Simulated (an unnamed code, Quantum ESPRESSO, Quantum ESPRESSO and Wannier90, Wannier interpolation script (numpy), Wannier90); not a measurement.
# Berry curvature and Hall response of FeGe

Wanted: a Wannier model of FeGe with spin–orbit coupling, checked against the run, and its Hall response.

Main program and level: Quantum ESPRESSO and Wannier90; PBE, plane waves, spinors with spin–orbit coupling; Wannier interpolation.

The database entry behind the starting cell differs from later determinations by our own check (about 0.2 % short), so it need not match the best structure at ambient conditions.

**1. The starting structure**

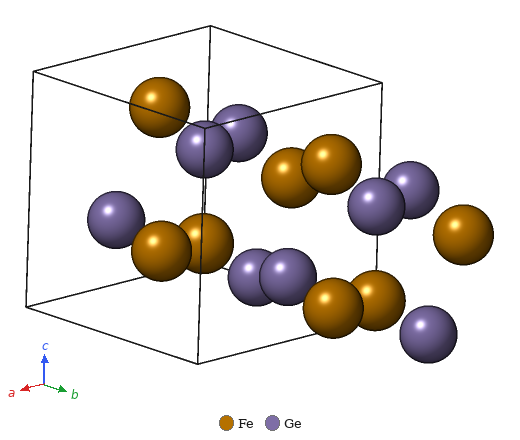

Start, viewed from a free direction; iron orange, germanium purple. 1×2×1 cells are drawn.

Structure file:

```cif
data_structure
_symmetry_space_group_name_H-M 'P2_13'
_symmetry_Int_Tables_number 198
_cell_length_a 4.6890
_cell_length_b 4.6890
_cell_length_c 4.6890
_cell_angle_alpha 90.000
_cell_angle_beta 90.000
_cell_angle_gamma 90.000
_cell_volume 103.10
loop_
_atom_site_label
_atom_site_type_symbol
_atom_site_symmetry_multiplicity
_atom_site_Wyckoff_symbol
_atom_site_fract_x
_atom_site_fract_y
_atom_site_fract_z
_atom_site_occupancy
Fe1 Fe 4 a 0.13500 0.13500 0.13500 1
Ge1 Ge 4 a 0.84200 0.84200 0.84200 1
```

The cell is taken from the Crystallography Open Database. 

**2. Self-consistent run**

Without spin–orbit coupling the anomalous Hall conductivity of a collinear magnet vanishes, so the run uses two-component states. It also sets the energy scale for the windows of the Wannier step. With the coupling on, the direction of the moments lowers the symmetry and decides which components may be finite.

Starting order: parallel moments, majority spin along (0.58, 0.58, 0.58).

Contents of scf.in:

```
&control
  calculation = 'scf', prefix = 'w', outdir = './tmp', pseudo_dir = './pseudo'
/
&system
  ibrav = 0, nat = 8, ntyp = 2
  ecutwfc = 68
  occupations = 'smearing', smearing = 'fd', degauss = 0.003675
  nbnd = 179
  noncolin = .true., lspinorb = .true.
  starting_magnetization(1) = 0.262, angle1(1) = 54.7356, angle2(1) = 45.0000
/
&electrons
  conv_thr = 1e-09, mixing_beta = 0.4, mixing_mode = 'plain', electron_maxstep = 100
/
CELL_PARAMETERS angstrom
 4.68900000 0.00000000 0.00000000
 0.00000000 4.68900000 0.00000000
 0.00000000 0.00000000 4.68900000
ATOMIC_SPECIES
 Fe 1.0 Fe.upf
 Ge 1.0 Ge.upf
ATOMIC_POSITIONS crystal
 Fe 0.13500000 0.13500000 0.13500000
 Fe 0.36500000 0.86500000 0.63500000
 Fe 0.63500000 0.36500000 0.86500000
 Fe 0.86500000 0.63500000 0.36500000
 Ge 0.84200000 0.84200000 0.84200000
 Ge 0.65800000 0.15800000 0.34200000
 Ge 0.34200000 0.65800000 0.15800000
 Ge 0.15800000 0.34200000 0.65800000
K_POINTS automatic
 4 4 4 0 0 0
```

The run is started by

```console
$ OMP_NUM_THREADS=1 mpirun -n 8 pw.x -nk 8 -in scf.in > scf.out
```

The program printed:

```text
[excerpt: banner, timings and solver notes left out]
Program PWSCF v.7.5 starts
     bravais-lattice index     =            0
     lattice parameter (alat)  =       8.8609  a.u.
     unit-cell volume          =     695.7245 (a.u.)^3
     number of atoms/cell      =            8
     number of atomic types    =            2
     number of electrons       =       120.00
     number of Kohn-Sham states=          179
     kinetic-energy cutoff     =      68.0000  Ry
     charge density cutoff     =     272.0000  Ry
     scf convergence threshold =      1.0E-09
     mixing beta               =       0.4000
     number of iterations used =            8  plain     mixing
     Exchange-correlation= PBE
                           (   1   4   3   4   0   0   0)
     Noncollinear calculation with spin-orbit
     celldm(1)=   8.860926  celldm(2)=   0.000000  celldm(3)=   0.000000
     celldm(4)=   0.000000  celldm(5)=   0.000000  celldm(6)=   0.000000
     crystal axes: (cart. coord. in units of alat)
               a(1) = (   1.000000   0.000000   0.000000 )
               a(2) = (   0.000000   1.000000   0.000000 )
               a(3) = (   0.000000   0.000000   1.000000 )
     reciprocal axes: (cart. coord. in units 2 pi/alat)
               b(1) = (  1.000000  0.000000  0.000000 )
               b(2) = (  0.000000  1.000000  0.000000 )
               b(3) = (  0.000000  0.000000  1.000000 )
     PseudoPot. # 1 for Fe read from file:
     ./pseudo/Fe.upf
     Pseudo is Norm-conserving + core correction, Zval = 16.0
     Generated using ONCVPSP code by D. R. Hamann
     PseudoPot. # 2 for Ge read from file:
     ./pseudo/Ge.upf
     Pseudo is Norm-conserving + core correction, Zval = 14.0
     Generated using ONCVPSP code by D. R. Hamann
     atomic species   valence    mass     pseudopotential
     Fe               16.00     1.00000     Fe( 1.00)
     Ge               14.00     1.00000     Ge( 1.00)
      3 Sym. Ops. (no inversion) found
   Cartesian axes
     site n.     atom                  positions (alat units)
         1        Fe     tau(   1) = (   0.1350000   0.1350000   0.1350000  )
         2        Fe     tau(   2) = (   0.3650000   0.8650000   0.6350000  )
         3        Fe     tau(   3) = (   0.6350000   0.3650000   0.8650000  )
         4        Fe     tau(   4) = (   0.8650000   0.6350000   0.3650000  )
         5        Ge     tau(   5) = (   0.8420000   0.8420000   0.8420000  )
         6        Ge     tau(   6) = (   0.6580000   0.1580000   0.3420000  )
[... cut ...]
   -34.3330 -34.3076 -34.2856 -34.2619 -34.0385 -34.0359 -34.0134 -33.9994
    -7.3992  -7.3977  -7.3901  -7.3885  -7.3841  -7.3829  -7.3791  -7.3772
    -7.3739  -7.3726  -7.3715  -7.3704  -7.3673  -7.3657  -7.3558  -7.3553
    -6.8291  -6.8270  -6.8242  -6.8232  -6.8172  -6.8160  -6.8133  -6.8103
    -6.8028  -6.8007  -6.7961  -6.7948  -6.7861  -6.7848  -6.7822  -6.7799
    -6.7705  -6.7689  -6.7679  -6.7664  -6.7571  -6.7534  -6.7514  -6.7495
     7.2384   7.2385   7.3309   7.3311   8.3221   8.3223   8.3846   8.3848
    11.5704  11.5705  11.6181  11.6182  12.7324  12.7326  12.8357  12.8359
    14.5392  14.5402  14.6290  14.6301  15.0585  15.0592  15.3195  15.3212
    15.3315  15.3319  15.4223  15.4232  15.9205  15.9210  15.9571  15.9592
    16.1580  16.1643  16.3160  16.3232  16.3912  16.3965  16.4632  16.4666
    17.1216  17.1235  17.1400  17.1429  17.3276  17.3404  17.4049  17.4159
    17.5406  17.5428  17.7424  17.7429  18.5667  18.5669  18.8871  18.8873
    19.9538  19.9539  20.3623  20.3624  21.2919  21.2925  21.7836  21.7837
    22.9504  22.9510  23.0557  23.0566  23.5502  23.5504  23.7597  23.7599
    24.5192  24.5194  24.5997  24.5998  25.2453  25.2455  25.4311  25.4312
    27.5106  27.5110  27.7494  27.7539  27.7890  27.7937  27.9634  27.9639
    28.9412  28.9414  29.0730  29.0731  29.4048  29.4051  29.5449  29.5450
    30.9690  30.9692  31.1078  31.1078  32.7891  32.7894  32.8467  32.8468
    33.5006  33.5008  33.6160
     the Fermi energy is    17.7160 ev
!    total energy              =   -1716.92552708 Ry
     estimated scf accuracy    <          3.7E-10 Ry
     smearing contrib. (-TS)   =      -0.00411443 Ry
     internal energy E=F+TS    =   -1716.92141265 Ry
     The total energy is F=E-TS. E is the sum of the following terms:
     one-electron contribution =    -647.65037603 Ry
     hartree contribution      =     416.81857728 Ry
     xc contribution           =    -317.21649156 Ry
     ewald contribution        =   -1168.87312234 Ry
     total magnetization       =     2.64     2.64     2.64 Bohr mag/cell
     absolute magnetization    =     5.91 Bohr mag/cell
     convergence has been achieved in  24 iterations
     XML data file, charge density, pseudopotentials, collected wavefunctions
     Called by init_run:
     Called by electrons:
     Called by c_bands:
     Called by *egterg:
     Called by h_psi:
                                        0.00s GPU  (     305 calls)
     General routines
     Parallel routines
=------------------------------------------------------------------------------=
   JOB DONE.
=------------------------------------------------------------------------------=
=------------------------------------------------------------------------------=
   JOB DONE.
=------------------------------------------------------------------------------=
```

The job ended after 6.6 min (8 MPI ranks of Arm Neoverse V2, shared host).

Read from the output:

```
Fermi energy           : 17.72 eV
magnetization          : 2.64, 2.64, 2.64 μB
absolute magnetization : 5.91 μB
```

Spin moment in the sphere by atom:

```
atom  x (μB)  y (μB)  z (μB)  size
 Fe1    0.75    0.75    0.75  1.29
 Fe2    0.73    0.76    0.74  1.29
 Fe3    0.74    0.73    0.76  1.29
 Fe4    0.76    0.74    0.73  1.29
 Ge5   -0.04   -0.04   -0.04  0.06
 Ge6   -0.04   -0.04   -0.04  0.06
 Ge7   -0.04   -0.04   -0.04  0.06
 Ge8   -0.04   -0.04   -0.04  0.06
```

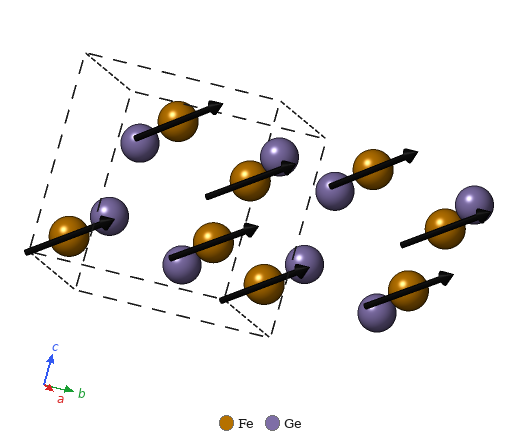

Spin moment in the sphere as arrows, the longest 1.29 μB. 1×2×1 cells are drawn.

The run ends ferromagnetic, in the typed pattern.

**3. Reference path**

A path that lies mostly off the mesh serves as the test of the interpolation.

Contents of bands.in:

```
&control
  calculation = 'bands', prefix = 'w', outdir = './tmp', pseudo_dir = './pseudo', verbosity = 'low'
/
&system
  ibrav = 0, nat = 8, ntyp = 2
  ecutwfc = 68
  occupations = 'smearing', smearing = 'fd', degauss = 0.003675
  nbnd = 179
  noncolin = .true., lspinorb = .true.
  starting_magnetization(1) = 0.262, angle1(1) = 54.7356, angle2(1) = 45.0000
/
&electrons
  conv_thr = 1e-09, mixing_beta = 0.4, mixing_mode = 'plain', electron_maxstep = 100, diago_full_acc = .true.
/
CELL_PARAMETERS angstrom
 4.68900000 0.00000000 0.00000000
 0.00000000 4.68900000 0.00000000
 0.00000000 0.00000000 4.68900000
ATOMIC_SPECIES
 Fe 1.0 Fe.upf
 Ge 1.0 Ge.upf
ATOMIC_POSITIONS crystal
 Fe 0.13500000 0.13500000 0.13500000
 Fe 0.36500000 0.86500000 0.63500000
 Fe 0.63500000 0.36500000 0.86500000
 Fe 0.86500000 0.63500000 0.36500000
 Ge 0.84200000 0.84200000 0.84200000
 Ge 0.65800000 0.15800000 0.34200000
 Ge 0.34200000 0.65800000 0.15800000
 Ge 0.15800000 0.34200000 0.65800000
K_POINTS crystal_b
6
 0.00000000 0.00000000 0.00000000 10
 0.00000000 0.50000000 0.00000000 10
 0.50000000 0.50000000 0.00000000 10
 0.00000000 0.00000000 0.00000000 10
 0.50000000 0.50000000 0.50000000 10
 0.00000000 0.50000000 0.00000000 10
```

The run is started by

```console
$ OMP_NUM_THREADS=1 mpirun -n 8 pw.x -nk 8 -in bands.in > bands.out
```

The program printed:

```text
[excerpt: banner, timings and solver notes left out]
[banner, memory and clock lines left out]
     bravais-lattice index     =            0
     lattice parameter (alat)  =       8.8609  a.u.
     unit-cell volume          =     695.7245 (a.u.)^3
     number of atoms/cell      =            8
     number of atomic types    =            2
     number of electrons       =       120.00
     number of Kohn-Sham states=          179
     kinetic-energy cutoff     =      68.0000  Ry
     charge density cutoff     =     272.0000  Ry
     Exchange-correlation= PBE
[...]
19.4528  19.4610  19.5942  19.6064  21.2266  21.2437  21.6124  21.6396
    21.6926  21.7154  22.0775  22.1049  22.1552  22.1753  22.4687  22.4914
    23.4498  23.4506  23.7048  23.7051  24.3126  24.3182  24.4950  24.4994
    26.9279  26.9328  27.0010  27.0064  28.6934  28.6936  28.7660  28.7679
    29.2590  29.2638  29.2981  29.3049  31.3115  31.3325  31.4168  31.4390
    33.0924  33.0968  33.1618  33.1662  34.2482  34.2683  34.3358  34.3581
    34.8848  34.8901  34.9068
     XML data file, pseudopotentials, collected wavefunctions
                                        0.00s GPU  (     329 calls)
                                        0.00s GPU  (     329 calls)
```

Wall time 6 min (8 MPI ranks).

**4. States on the Wannier mesh**

This interface needs every point of a uniform mesh, without symmetry, and many empty states for the outer window.

Contents of nscf.in:

```
&control
  calculation = 'nscf', prefix = 'w', outdir = './tmp', pseudo_dir = './pseudo', verbosity = 'low'
/
&system
  ibrav = 0, nat = 8, ntyp = 2
  ecutwfc = 68
  occupations = 'smearing', smearing = 'fd', degauss = 0.003675
  nbnd = 282
  noncolin = .true., lspinorb = .true.
  starting_magnetization(1) = 0.262, angle1(1) = 54.7356, angle2(1) = 45.0000
  nosym = .true., noinv = .true.
/
&electrons
  conv_thr = 1e-09, mixing_beta = 0.4, mixing_mode = 'plain', electron_maxstep = 100, diago_full_acc = .true.
/
CELL_PARAMETERS angstrom
 4.68900000 0.00000000 0.00000000
 0.00000000 4.68900000 0.00000000
 0.00000000 0.00000000 4.68900000
ATOMIC_SPECIES
 Fe 1.0 Fe.upf
 Ge 1.0 Ge.upf
ATOMIC_POSITIONS crystal
 Fe 0.13500000 0.13500000 0.13500000
 Fe 0.36500000 0.86500000 0.63500000
 Fe 0.63500000 0.36500000 0.86500000
 Fe 0.86500000 0.63500000 0.36500000
 Ge 0.84200000 0.84200000 0.84200000
 Ge 0.65800000 0.15800000 0.34200000
 Ge 0.34200000 0.65800000 0.15800000
 Ge 0.15800000 0.34200000 0.65800000
K_POINTS crystal
27
 0.0000000000 0.0000000000 0.0000000000 0.03703704
 0.0000000000 0.0000000000 0.3333333333 0.03703704
 0.0000000000 0.0000000000 0.6666666667 0.03703704
 ... (the rest of the uniform mesh)
```

The run is started by

```console
$ OMP_NUM_THREADS=1 mpirun -n 8 pw.x -nk 8 -in nscf.in > nscf.out
```

The program printed:

```text
[excerpt: banner, timings and solver notes left out]
[banner, memory and clock lines left out]
     bravais-lattice index     =            0
     lattice parameter (alat)  =       8.8609  a.u.
     unit-cell volume          =     695.7245 (a.u.)^3
     number of atoms/cell      =            8
     number of atomic types    =            2
     number of electrons       =       120.00
     number of Kohn-Sham states=          282
     kinetic-energy cutoff     =      68.0000  Ry
     charge density cutoff     =     272.0000  Ry
[...]
50.6302  50.6373  50.7823  50.8608  51.3778  51.5293  51.7073  51.7914
    53.2741  53.2826  53.6337  53.6442  54.0231  54.0404  54.3565  54.3769
    54.5382  54.5513  55.1352  55.1493  55.4105  55.4516  56.0010  56.0256
    56.2308  56.2677  56.2929  56.3272  56.3445  56.4019  56.7911  56.8776
    57.1231  57.1393
     the Fermi energy is    17.7055 ev
     (compare with:    17.7160 eV, computed in scf)
     XML data file, pseudopotentials, collected wavefunctions
                                        0.00s GPU  (     166 calls)
                                        0.00s GPU  (     166 calls)
```

Elapsed: 6.2 min, on 8 MPI ranks; 49 min of CPU time.

**5. The interface to Wannier90**

Overlaps between neighbouring points give spreads and the position operator; the spin matrices serve the spin current.

Contents of pw2wan.in:

```
&inputpp
  outdir = './tmp', prefix = 'w', seedname = 'w'
  write_mmn = .true., write_amn = .true., write_spn = .true., spn_formatted = .true.
/
```

The run is started by

```console
$ OMP_NUM_THREADS=1 mpirun -n 8 pw2wannier90.x -in pw2wan.in > pw2wannier90.out
```

The program printed:

```text
[excerpt: banner, timings and solver notes left out]
[banner, memory and clock lines left out]
     Reading nscf_save data
     ./tmp/w.save/
     IMPORTANT: XC functional enforced from input :
     Exchange-correlation= PBE
                           (   1   4   3   4   0   0   0)
     Any further DFT definition will be discarded
     Please, verify this is what you really want
     Reading collected, re-writing distributed wavefunctions
      Spin CASE ( non-collinear )
  Wannier mode is: standalone
  -----------------
  *** Reading nnkp
  -----------------
[...]
0.135000    0.135000    0.135000  1  1  1    1.000000
[... cut ...]
  *** Compute  A projections
  Number of local k points =       27
  AMN calculated
  ---------------
  *** Compute  M
  ---------------
  Number of local k points =       27
  MMN calculated
  ------------------
  *** Compute  Spin
  ------------------
  Number of local k points =       27
  SPIN calculated
  *** Orbital terms are not computed
  *** SHC terms are not computed
  ----------------
  *** Write bands
  ----------------
  *** Plot info is not printed
  *** Parity info is not printed
  ------------
  *** Stop pp
  ------------
     Internal routines:
     Internal routines:
```

Elapsed: 40 s, on 8 MPI ranks.

**6. Wannier90**

The subspace is chosen for smoothness across the zone with the frozen states kept; with no localisation steps the functions are the projections of the trial orbitals on that subspace.

Contents of w.win:

```
num_wann = 104
num_bands = 210
exclude_bands = 1-72
dis_win_max = 55.88
dis_froz_max = 19.72
dis_num_iter = 100
dis_conv_tol = 1e-7
dis_mix_ratio = 0.8
num_iter = 0
conv_tol = 1e-6
conv_window = 4
num_print_cycles = 50
guiding_centres = true
spinors = true
spn_formatted = true
write_u_matrices = true
begin projections
f=0.135000,0.135000,0.135000:s;p;d
f=0.365000,0.865000,0.635000:s;p;d
f=0.635000,0.365000,0.865000:s;p;d
f=0.865000,0.635000,0.365000:s;p;d
f=0.842000,0.842000,0.842000:s;p
f=0.658000,0.158000,0.342000:s;p
f=0.342000,0.658000,0.158000:s;p
f=0.158000,0.342000,0.658000:s;p
end projections
begin unit_cell_cart
ang
 4.68900000 0.00000000 0.00000000
 0.00000000 4.68900000 0.00000000
 0.00000000 0.00000000 4.68900000
end unit_cell_cart
begin atoms_frac
Fe 0.13500000 0.13500000 0.13500000
Fe 0.36500000 0.86500000 0.63500000
Fe 0.63500000 0.36500000 0.86500000
Fe 0.86500000 0.63500000 0.36500000
Ge 0.84200000 0.84200000 0.84200000
Ge 0.65800000 0.15800000 0.34200000
Ge 0.34200000 0.65800000 0.15800000
Ge 0.15800000 0.34200000 0.65800000
end atoms_frac
mp_grid = 3 3 3
begin kpoints
 0.0000000000 0.0000000000 0.0000000000
 0.0000000000 0.0000000000 0.3333333333
 0.0000000000 0.0000000000 0.6666666667
 ... (the rest of the uniform mesh)
end kpoints
```

The run is started by

```console
$ OMP_NUM_THREADS=1 mpirun -n 8 wannier90.x w > wannier90.out
```

The program printed:

```text
[excerpt: banners, tables of k-points and intermediate centres left out]
                                    SYSTEM
                                    ------
                              Lattice Vectors (Ang)
                    a_1     4.689000   0.000000   0.000000
                    a_2     0.000000   4.689000   0.000000
                    a_3     0.000000   0.000000   4.689000
                   Unit Cell Volume:     103.09573  (Ang^3)
                        Reciprocal-Space Vectors (Ang^-1)
                    b_1     1.339984   0.000000   0.000000
                    b_2     0.000000   1.339984   0.000000
                    b_3     0.000000   0.000000   1.339984
 *----------------------------------------------------------------------------*
 |   Site       Fractional Coordinate          Cartesian Coordinate (Ang)     |
 +----------------------------------------------------------------------------+
 | fe   1   0.13500   0.13500   0.13500   |    0.63301   0.63301   0.63301    |
 | fe   2   0.36500   0.86500   0.63500   |    1.71148   4.05598   2.97751    |
 | fe   3   0.63500   0.36500   0.86500   |    2.97751   1.71148   4.05598    |
 | fe   4   0.86500   0.63500   0.36500   |    4.05598   2.97751   1.71148    |
 | ge   1   0.84200   0.84200   0.84200   |    3.94814   3.94814   3.94814    |
[... cut ...]
  WF centre and spread   86  (  3.052089,  0.834745,  1.673923 )     1.34800394
  WF centre and spread   87  (  3.012995,  0.708664,  1.508496 )     1.37336403
  WF centre and spread   88  (  3.015068,  0.707581,  1.509985 )     1.34802773
  WF centre and spread   89  (  1.602559,  3.086428,  0.741917 )     1.33762409
  WF centre and spread   90  (  1.602696,  3.086316,  0.741819 )     1.30734068
  WF centre and spread   91  (  1.508992,  3.012959,  0.708748 )     1.37339341
  WF centre and spread   92  (  1.509489,  3.015105,  0.707498 )     1.34799896
  WF centre and spread   93  (  1.635759,  3.180185,  0.668392 )     1.37337160
  WF centre and spread   94  (  1.636989,  3.179341,  0.670615 )     1.34806112
  WF centre and spread   95  (  1.675923,  3.053243,  0.835526 )     1.37340465
  WF centre and spread   96  (  1.673986,  3.052011,  0.834935 )     1.34802255
  WF centre and spread   97  (  0.741933,  1.602556,  3.086458 )     1.33770846
  WF centre and spread   98  (  0.741804,  1.602699,  3.086286 )     1.30725624
  WF centre and spread   99  (  0.836099,  1.675846,  3.053165 )     1.37342507
  WF centre and spread  100  (  0.834362,  1.674064,  3.052089 )     1.34800127
  WF centre and spread  101  (  0.708619,  1.508587,  3.013225 )     1.37341714
  WF centre and spread  102  (  0.707626,  1.509893,  3.014838 )     1.34797574
  WF centre and spread  103  (  0.668532,  1.635888,  3.180542 )     1.37340675
  WF centre and spread  104  (  0.670476,  1.636859,  3.178984 )     1.34802596
  Sum of centres and spreads (243.828010,243.828012,243.828011 )   127.87158516
         Spreads (Ang^2)       Omega I      =    71.640440349
        ================       Omega D      =     0.003724550
                               Omega OD     =    56.227420702
    Final Spread (Ang^2)       Omega Total  =   127.871585601
 Writing checkpoint file w.chk... done
 *---------------------------------------------------------------------------*
 |                               PLOTTING                                    |
 *---------------------------------------------------------------------------*
 *===========================================================================*
 *===========================================================================*
 All done: wannier90 exiting
```

Wannier90's subspace iteration was stopped at its cap, which is common practice; the check of the interpolation is the first test of the model.

Read from the output:

```
gauge-invariant spread : 71.64 Å²
diagonal spread        : 0.003725 Å²
off-diagonal spread    : 56.23 Å²
total spread           : 127.9 Å²
```

(Part 1 of 3 ends here.)

[Logs and program files are shortened in this print: banners, set-up blocks, solver, clock and traceback lines can be left out without a mark of their own.]

[Logs are printed without paths, hosts, clocks, repeated set-up lines and the standing remarks that a program may print on its own settings, such as how far it seeks lower states.]

[Hosts, paths, dates, database ids (printed as entryN), source tags and the programs' standing remarks are cut or masked in the printed files.]

[Where a cell is said to come from a database of computed structures, the database is the Materials Project.]

[Lattice constants of own cells that a recipe calls measured were typed without a cited source.]
